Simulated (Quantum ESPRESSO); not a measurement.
# Collinear magnetic orders of EuF2 with Quantum ESPRESSO, part 2 of 2

Wanted: the moments of EuF2 and the energy of each order that was tried.

Quantum ESPRESSO 7.5; PBE; plane waves with SSSP 1.3 efficiency PBE potentials, no spin-orbit coupling.

So far: Starting point; Run 1 (ferro +); Run 2, typed as antiferro q=(0,1/2,1/2) +−.

The database entry behind the starting cell differs from later determinations by our own check (about 0.8 % short), so it need not match the best structure at ambient conditions.

## 4. Run 3 (antiferro q=(0,0,1/2) +−)

This order needs a doubled cell of 6 atoms.

pw.in

```
&CONTROL
  calculation = 'scf'
  prefix = 'pwscf'
  outdir = './tmp'
  pseudo_dir = './pseudo'
  disk_io = 'nowf'
/
&SYSTEM
  ibrav = 0
  celldm(1) = 8
  nat = 6
  ntyp = 3
  ecutwfc = 50
  ecutrho = 400
  nbnd = 48
  occupations = 'smearing'
  smearing = 'fd'
  degauss = 0.00367493
  nspin = 2
  starting_magnetization(1) = 0.4118
  starting_magnetization(2) = -0.4118
  starting_magnetization(3) = 0
/
&ELECTRONS
  conv_thr = 1.2d-08
  electron_maxstep = 150
  mixing_beta = 0.3
/
ATOMIC_SPECIES
Eu1   151.9640 Eu.paw.z_17.atompaw.wentzcovitch.v1.2.upf
Eu2   151.9640 Eu.paw.z_17.atompaw.wentzcovitch.v1.2.upf
F      18.9984 f_pbe_v1.4.uspp.F.UPF
CELL_PARAMETERS alat
   0.0000000000000    0.6845532886457    0.6845532886457
   0.6845532886457    0.0000000000000    0.6845532886457
   1.3691065772914    1.3691065772914    0.0000000000000
ATOMIC_POSITIONS crystal
Eu1     0.0000000000    0.0000000000    0.0000000000
Eu2     0.0000000000    0.0000000000    0.5000000000
F       0.2500000000    0.2500000000    0.1250000000
F       0.2500000000    0.2500000000    0.6250000000
F       0.7500000000    0.7500000000    0.3750000000
F       0.7500000000    0.7500000000    0.8750000000
K_POINTS automatic
4 4 2 0 0 0
```

Started as:

```sh
OMP_NUM_THREADS=1 mpirun -n 2 pw.x -nk 2 -in pw.in > pw.out
```

What it wrote:

```text
     [... lines left out ...]
Program PWSCF v.7.5 starts
     [... lines left out ...]
     number of atoms/cell      =            6
     [... lines left out ...]
     number of electrons       =        62.00
     number of Kohn-Sham states=           48
     kinetic-energy cutoff     =      50.0000  Ry
     charge density cutoff     =     400.0000  Ry
     scf convergence threshold =      1.2E-08
     [... lines left out ...]
     12 Sym. Ops., with inversion, found
     [... lines left out ...]
     number of k points=     8  Fermi-Dirac smearing, width (Ry)=  0.0037
     [... lines left out ...]
     iteration # 18     ecut=    50.00 Ry     beta= 0.30
     [... lines left out ...]
     Magnetic moment per site  (integrated on atomic sphere of radius R)
     atom   1 (R=0.245)  charge= 13.6605  magn=  6.6746
     atom   2 (R=0.245)  charge= 13.6605  magn= -6.6746
     atom   3 (R=0.245)  charge=  7.2617  magn=  0.0002
     atom   4 (R=0.245)  charge=  7.2617  magn= -0.0002
     atom   5 (R=0.245)  charge=  7.2617  magn= -0.0002
     atom   6 (R=0.245)  charge=  7.2617  magn=  0.0002
     [... lines left out ...]
     the Fermi energy is    12.1282 ev
!    total energy              =   -1480.55573630 Ry
     estimated scf accuracy    <          5.6E-11 Ry
     smearing contrib. (-TS)   =      -0.00123105 Ry
     [... lines left out ...]
     total magnetization       =     0.00 Bohr mag/cell
     absolute magnetization    =    13.93 Bohr mag/cell
     convergence has been achieved in  18 iterations
```

The job ended after 2.9 min (2 MPI ranks of Arm Neoverse V1, shared host; peak memory 1.1 GiB; 5.8 min of CPU time).

Spin moment in the atom's sphere by atom:

| atom | spin moment in the atom's sphere (μB) |
| --- | --- |
| Eu1 | 6.67 |
| Eu2 | -6.67 |
| F3 | 0.00 |
| F4 | 0.00 |
| F5 | 0.00 |
| F6 | 0.00 |

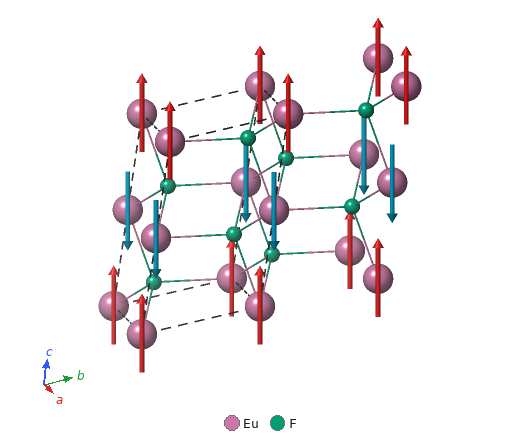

Spin moment in the atom's sphere as arrows, the longest 6.67 μB. Up and down stand for the sign. Arrows give size and sign along the axis of quantisation, drawn up and down the page. The two directions have two colours. 1×2×1 cells are drawn. Some periodic images of atoms are drawn too.

This step gave:

```
smearing term TS       : 0.01675 eV
magnetization          : 0 μB
absolute magnetization : 13.93 μB
final state            : antiferromagnetic
```

## 5. Run 4 (no spin polarisation)

pw.in

```
&CONTROL
  calculation = 'scf'
  prefix = 'pwscf'
  outdir = './tmp'
  pseudo_dir = './pseudo'
  disk_io = 'nowf'
/
&SYSTEM
  ibrav = 0
  celldm(1) = 8
  nat = 3
  ntyp = 2
  ecutwfc = 50
  ecutrho = 400
  nbnd = 29
  occupations = 'smearing'
  smearing = 'fd'
  degauss = 0.00367493
/
&ELECTRONS
  conv_thr = 6d-09
  electron_maxstep = 150
  mixing_beta = 0.3
/
ATOMIC_SPECIES
Eu    151.9640 Eu.paw.z_17.atompaw.wentzcovitch.v1.2.upf
F      18.9984 f_pbe_v1.4.uspp.F.UPF
CELL_PARAMETERS alat
   0.0000000000000    0.6845532886457    0.6845532886457
   0.6845532886457    0.0000000000000    0.6845532886457
   0.6845532886457    0.6845532886457    0.0000000000000
ATOMIC_POSITIONS crystal
Eu      0.0000000000    0.0000000000    0.0000000000
F       0.2500000000    0.2500000000    0.2500000000
F       0.7500000000    0.7500000000    0.7500000000
K_POINTS automatic
4 4 4 0 0 0
```

What it wrote:

```text
     [... lines left out ...]
Program PWSCF v.7.5 starts
     [... lines left out ...]
     number of atoms/cell      =            3
     [... lines left out ...]
     number of electrons       =        31.00
     number of Kohn-Sham states=           29
     kinetic-energy cutoff     =      50.0000  Ry
     charge density cutoff     =     400.0000  Ry
     scf convergence threshold =      6.0E-09
     [... lines left out ...]
     48 Sym. Ops., with inversion, found
     [... lines left out ...]
     number of k points=     8  Fermi-Dirac smearing, width (Ry)=  0.0037
     [... lines left out ...]
     iteration # 13     ecut=    50.00 Ry     beta= 0.30
     [... lines left out ...]
     the Fermi energy is    12.2495 ev
!    total energy              =    -739.74218040 Ry
     estimated scf accuracy    <          3.7E-09 Ry
     smearing contrib. (-TS)   =      -0.01593441 Ry
     [... lines left out ...]
     convergence has been achieved in  13 iterations
```

The job ended after 23 s (2 MPI ranks; peak memory 0.55 GiB).

This step gave:

```yaml
smearing_term_ts: 0.2168 eV
final_state: non-magnetic (no spin polarisation)
```

## 6. Ranking

An order is kept where moments of 0.15 μB or more survive with the typed signs; meshes match where a doubled cell samples the same k points as the first cell.

Orders:

| start | final state | typed order kept | energy over the lowest (meV a seeded atom) | largest site moment (μB) | net moment (μB a cell of the first run) | mesh matched | CPU time (s) |
| --- | --- | --- | --- | --- | --- | --- | --- |
| ferro + | ferromagnetic | yes | 0 | 6.677 | 6.97 | yes | 98.65 |
| antiferro q=(0,1/2,1/2) +- | antiferromagnetic | yes | 2.071 | 6.674 | 0 | yes | 479.4 |
| antiferro q=(0,0,1/2) +- | antiferromagnetic | yes | 1.331 | 6.675 | 0 | yes | 350.4 |
| no spin polarisation | non-magnetic | - | 7290 | 0 | 0 | yes | 45.4 |

## 7. A Heisenberg model

E = −Σ J e·e over ordered pairs of unit vectors, so each pair counts twice. As many shells are taken as there are differences of energy, so the couplings are solved for and no residual tests the model; further shells are folded in, and shells whose pairs keep their relative signs in all orders cancel and are not probed. Couplings from the energies:

| pair | distance (Å) | neighbours an atom | J (meV) |
| --- | --- | --- | --- |
| Eu-Eu | 4.098 | 12 | 0.1294 |
| Eu-Eu | 5.796 | 6 | -0.01857 |

## 8. The lowest state again, with its states saved

Changes to pw.in since step 5:

```diff
@@ -5,3 +5,3 @@
   pseudo_dir = './pseudo'
-  disk_io = 'nowf'
+  disk_io = 'low'
 /
@@ -14,3 +14,3 @@
   ecutrho = 400
-  nbnd = 29
+  nbnd = 37
   occupations = 'smearing'
@@ -18,2 +18,5 @@
   degauss = 0.00367493
+  nspin = 2
+  starting_magnetization(1) = 0.4118
+  starting_magnetization(2) = 0
 /
```

What it wrote:

```text
     [... lines left out ...]
Program PWSCF v.7.5 starts
     [... lines left out ...]
     number of atoms/cell      =            3
     [... lines left out ...]
     number of electrons       =        31.00
     number of Kohn-Sham states=           37
     kinetic-energy cutoff     =      50.0000  Ry
     charge density cutoff     =     400.0000  Ry
     scf convergence threshold =      6.0E-09
     [... lines left out ...]
     48 Sym. Ops., with inversion, found
     [... lines left out ...]
     number of k points=     8  Fermi-Dirac smearing, width (Ry)=  0.0037
     [... lines left out ...]
     iteration # 12     ecut=    50.00 Ry     beta= 0.30
     [... lines left out ...]
     Magnetic moment per site  (integrated on atomic sphere of radius R)
     atom   1 (R=0.245)  charge= 13.6592  magn=  6.6768
     atom   2 (R=0.245)  charge=  7.2617  magn=  0.0027
     atom   3 (R=0.245)  charge=  7.2617  magn=  0.0027
     [... lines left out ...]
     the Fermi energy is    12.1117 ev
!    total energy              =    -740.27796594 Ry
     estimated scf accuracy    <          6.7E-10 Ry
     smearing contrib. (-TS)   =      -0.00061588 Ry
     [... lines left out ...]
     total magnetization       =     6.97 Bohr mag/cell
     absolute magnetization    =     7.00 Bohr mag/cell
     convergence has been achieved in  12 iterations
```

Wall time 40 s (2 MPI ranks); peak memory 0.58 GiB.

Numbers from this step:

```
smearing term TS       : 0.008379 eV
magnetization          : 6.97 μB
absolute magnetization : 7.002 μB
final state            : ferromagnetic
largest moment         : 6.677 μB
```

## 9. Löwdin moments

projwfc.x projects the saved states on orthogonalised atomic orbitals of the pseudopotential files.

What it wrote:

```text
[banner, memory and clock lines left out]
Program PROJWFC v.7.5 starts

     [... lines left out ...]
     file Eu.paw.z_17.atompaw.wentzcovitch.v1.2.upf: wavefunction(s)  6S 0P 5D 0D 4F 0F renormalized

     IMPORTANT: XC functional enforced from input :
     Exchange-correlation= PBE
                           (   1   4   3   4   0   0   0)
     Any further DFT definition will be discarded
     Please, verify this is what you really want

     G-vector sticks info

     Gaussian broadening (read from input): ngauss,degauss=   0    0.010000

     Calling projwave ....

  Problem Sizes
  natomwfc =           40
  nbnd     =           37
  nkstot   =           16
  npwx     =         1964
  nkb      =           48

     Atomic states used for projection
     (read from pseudopotential files):

     state #   1: atom   1 (Eu ), wfc  1 (l=0 m= 1)
     state #   2: atom   1 (Eu ), wfc  2 (l=0 m= 1)
     state #   3: atom   1 (Eu ), wfc  3 (l=1 m= 1)
     state #   4: atom   1 (Eu ), wfc  3 (l=1 m= 2)
     state #   5: atom   1 (Eu ), wfc  3 (l=1 m= 3)
     state #   6: atom   1 (Eu ), wfc  4 (l=1 m= 1)
     state #   7: atom   1 (Eu ), wfc  4 (l=1 m= 2)
     state #   8: atom   1 (Eu ), wfc  4 (l=1 m= 3)
     state #   9: atom   1 (Eu ), wfc  5 (l=2 m= 1)
     state #  10: atom   1 (Eu ), wfc  5 (l=2 m= 2)
     state #  11: atom   1 (Eu ), wfc  5 (l=2 m= 3)
     state #  12: atom   1 (Eu ), wfc  5 (l=2 m= 4)
     state #  13: atom   1 (Eu ), wfc  5 (l=2 m= 5)
     state #  14: atom   1 (Eu ), wfc  6 (l=2 m= 1)
[...]
state #  21: atom   1 (Eu ), wfc  7 (l=3 m= 3)
     state #  22: atom   1 (Eu ), wfc  7 (l=3 m= 4)
     state #  23: atom   1 (Eu ), wfc  7 (l=3 m= 5)
     state #  24: atom   1 (Eu ), wfc  7 (l=3 m= 6)
     state #  25: atom   1 (Eu ), wfc  7 (l=3 m= 7)
     state #  26: atom   1 (Eu ), wfc  8 (l=3 m= 1)
     state #  27: atom   1 (Eu ), wfc  8 (l=3 m= 2)
     state #  28: atom   1 (Eu ), wfc  8 (l=3 m= 3)
     state #  29: atom   1 (Eu ), wfc  8 (l=3 m= 4)
     state #  30: atom   1 (Eu ), wfc  8 (l=3 m= 5)
     state #  31: atom   1 (Eu ), wfc  8 (l=3 m= 6)
     state #  32: atom   1 (Eu ), wfc  8 (l=3 m= 7)
     state #  33: atom   2 (F  ), wfc  1 (l=0 m= 1)
     state #  34: atom   2 (F  ), wfc  2 (l=1 m= 1)
     state #  35: atom   2 (F  ), wfc  2 (l=1 m= 2)
     state #  36: atom   2 (F  ), wfc  2 (l=1 m= 3)
     state #  37: atom   3 (F  ), wfc  1 (l=0 m= 1)
     state #  38: atom   3 (F  ), wfc  2 (l=1 m= 1)
     state #  39: atom   3 (F  ), wfc  2 (l=1 m= 2)
     state #  40: atom   3 (F  ), wfc  2 (l=1 m= 3)

 [... projections of the bands left out ...]

Lowdin Charges:

     Atom #   1: total charge =  16.7121, s =  2.1623, p =  5.9411, d =  1.2172, f =  7.3915
                 spin up      =  11.8291, s =  1.0849,
                 spin up      =  11.8291, p =  2.9820, pz=  0.9940, px=  0.9940, py=  0.9940,
                 spin up      =  11.8291, d =  0.6641, dz2=  0.1091, dxz=  0.1487, dyz=  0.1487, dx2-y2=  0.1091, dxy=  0.1487,
                 spin up      =  11.8291, f =  7.0981, fz3=  0.9919, fxz2=  1.0210, fyz2=  1.0210, fzx2-zy2=  1.0386, fxyz=  1.0068, fx3-3xy2=  1.0094, f3yx2-y3=  1.0094,
                 spin down    =   4.8830, s =  1.0774,
                 spin down    =   4.8830, p =  2.9591, pz=  0.9864, px=  0.9864, py=  0.9864,
                 spin down    =   4.8830, d =  0.5531, dz2=  0.0705, dxz=  0.1374, dyz=  0.1374, dx2-y2=  0.0705, dxy=  0.1374,
                 spin down    =   4.8830, f =  0.2934, fz3=  0.0299, fxz2=  0.0431, fyz2=  0.0431, fzx2-zy2=  0.0511, fxyz=  0.0504, fx3-3xy2=  0.0378, f3yx2-y3=  0.0378,
                 polarization =   6.9461, s =  0.0075, p =  0.0229, d =  0.1110, f =  6.8047
     Atom #   2: total charge =   7.1147, s =  1.7395, p =  5.3752, d =  0.0000, f =  0.0000
                 spin up      =   3.5585, s =  0.8702,
                 spin up      =   3.5585, p =  2.6883, pz=  0.8961, px=  0.8961, py=  0.8961,
                 spin up      =   3.5585, d =  0.0000, dz2=  0.0000, dxz=  0.0000, dyz=  0.0000, dx2-y2=  0.0000, dxy=  0.0000,
                 spin up      =   3.5585, f =  0.0000, fz3=  0.0000, fxz2=  0.0000, fyz2=  0.0000, fzx2-zy2=  0.0000, fxyz=  0.0000, fx3-3xy2=  0.0000, f3yx2-y3=  0.0000,
                 spin down    =   3.5562, s =  0.8693,
                 spin down    =   3.5562, p =  2.6869, pz=  0.8956, px=  0.8956, py=  0.8956,
                 spin down    =   3.5562, d =  0.0000, dz2=  0.0000, dxz=  0.0000, dyz=  0.0000, dx2-y2=  0.0000, dxy=  0.0000,
                 spin down    =   3.5562, f =  0.0000, fz3=  0.0000, fxz2=  0.0000, fyz2=  0.0000, fzx2-zy2=  0.0000, fxyz=  0.0000, fx3-3xy2=  0.0000, f3yx2-y3=  0.0000,
                 polarization =   0.0024, s =  0.0009, p =  0.0015, d =  0.0000, f =  0.0000
     Atom #   3: total charge =   7.1147, s =  1.7395, p =  5.3752, d =  0.0000, f =  0.0000
                 spin up      =   3.5585, s =  0.8702,
                 spin up      =   3.5585, p =  2.6883, pz=  0.8961, px=  0.8961, py=  0.8961,
                 spin up      =   3.5585, d =  0.0000, dz2=  0.0000, dxz=  0.0000, dyz=  0.0000, dx2-y2=  0.0000, dxy=  0.0000,
                 spin up      =   3.5585, f =  0.0000, fz3=  0.0000, fxz2=  0.0000, fyz2=  0.0000, fzx2-zy2=  0.0000, fxyz=  0.0000, fx3-3xy2=  0.0000, f3yx2-y3=  0.0000,
                 spin down    =   3.5562, s =  0.8693,
                 spin down    =   3.5562, p =  2.6869, pz=  0.8956, px=  0.8956, py=  0.8956,
                 spin down    =   3.5562, d =  0.0000, dz2=  0.0000, dxz=  0.0000, dyz=  0.0000, dx2-y2=  0.0000, dxy=  0.0000,
                 spin down    =   3.5562, f =  0.0000, fz3=  0.0000, fxz2=  0.0000, fyz2=  0.0000, fzx2-zy2=  0.0000, fxyz=  0.0000, fx3-3xy2=  0.0000, f3yx2-y3=  0.0000,
                 polarization =   0.0024, s =  0.0009, p =  0.0015, d =  0.0000, f =  0.0000
     Spilling Parameter:   0.0019
```

Run time: 3.2 s. Hardware: 2 MPI ranks; peak memory 0.24 GiB; 6.4 s of CPU time.

| atom | moment in the sphere (μB) | Löwdin moment (μB) | Löwdin charge (e) |
| --- | --- | --- | --- |
| Eu1 | 6.677 | 6.946 | 16.712 |
| F2 | 0.003 | 0.002 | 7.115 |
| F3 | 0.003 | 0.002 | 7.115 |

## 10. Results

```json
{
 "lowest state found": "ferromagnetic (from ferro +)",
 "largest site moment": "6.68 μB",
 "next state with moments": "antiferromagnetic, 1.33 meV a seeded atom higher",
 "state without moments": "7290 meV a seeded atom higher",
 "J of the weightiest shell (Eu-Eu, 4.10 Å; E = −Σ J e·e, ordered pairs)": "0.129 meV"
}
```

The two lowest states lie so close that the mesh, the smearing, the functional or spin–orbit coupling could swap them. Forming the moments gains more than four times the spread of the orders, as local moments do. The largest moment changes by 0.041 % between the kept orders, as for well localised moments. The largest moment reads 6.68 μB in the sphere and 6.95 μB by Löwdin projection; a site moment hangs on how space is shared out. Only these 4 starts were compared; other wavevectors, canted and longer-period orders were not. The 4f shell is half filled, so the spin-only picture is fair. Without a U the 4f states are treated as itinerant, which they seldom are.

[Logs and program files are shortened in this print: banners, set-up blocks, solver, clock and traceback lines can be left out without a mark of their own.]

[Logs are printed without paths, hosts, clocks, repeated set-up lines and the standing remarks that a program may print on its own settings, such as how far it seeks lower states.]

[Hosts, paths, dates, database ids (printed as entryN), source tags and the programs' standing remarks are cut or masked in the printed files.]

[Where a cell is said to come from a database of computed structures, the database is the Materials Project.]
